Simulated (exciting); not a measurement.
# X-ray absorption near the Al K edge of RbAlF₄ from the Bethe–Salpeter equation

RbAlF₄, tetragonal, space group P4/mmm (No. 123), with a = 3.659 Å and c = 6.306 Å. The absorbing Al atom has six F at 1.75 to 1.83 Å as nearest neighbours. The all-electron program exciting solved the Bethe–Salpeter equation for the Al K edge on LDA bands, with 35 empty bands on 4 × 4 × 2 k-points and a Lorentzian half width of 0.45 eV. One curve leaves out the interaction between the excited electron and the core hole.

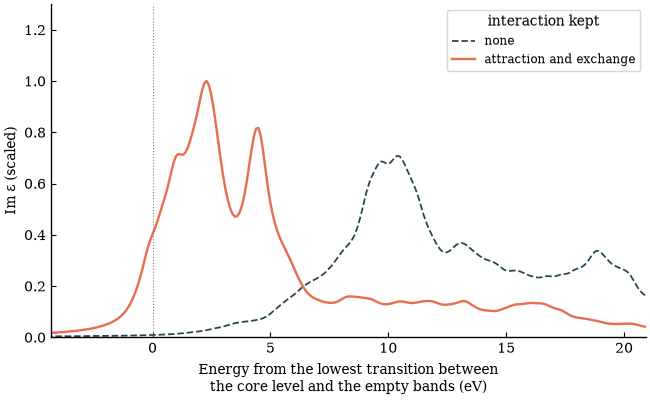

In the range drawn the curve without any interaction is highest at 9.7 and 10.4 eV, the one with the full interaction at 2.3 eV. Of the absorption drawn, the part below 3 eV rises from 2 to 43 %: the attraction between the electron and the hole moves weight down. The first bright line lies 0.7 eV below the plot's zero: there the electron is bound to the core hole, though the broadening merges the line with its neighbours. On 32 k-points such energies aren't converged. Leaving out the exchange part of the interaction changes the curve by at most 1 % of its height. With 32 k-points the small features at higher energy aren't all real.

Values given without a source come from calculations.

Wall times in the study that this comes from, which may hold more runs than are used here (exciting, LDA, LAPW, RbAlF4, 6 atoms), on shared hosts:

| run | k-mesh | empty bands | hardware | runs | wall time |
| --- | --- | --- | --- | --- | --- |
| SCF | 4×4×3 | – | 2 MPI ranks of Intel Xeon at 2.50GHz (Skylake/Cascade Lake) | 2 | 13 to 16 min each |
| core-level BSE | 4×4×2 | 35 | 2 MPI ranks of Intel Xeon at 2.50GHz (Skylake/Cascade Lake) | 1 | 59 min |
| independent-particle core spectrum, from stored matrix elements | 4×4×2 | 35 | 2 threads of Intel Xeon at 2.50GHz (Skylake/Cascade Lake) | 1 | 3 s |
| core-level BSE without exchange, from stored matrix elements | 4×4×2 | 35 | 2 threads of Intel Xeon at 2.50GHz (Skylake/Cascade Lake) | 1 | 26 s |

Each time is that of one step. Some steps read the files of earlier runs, which need not all be listed here.
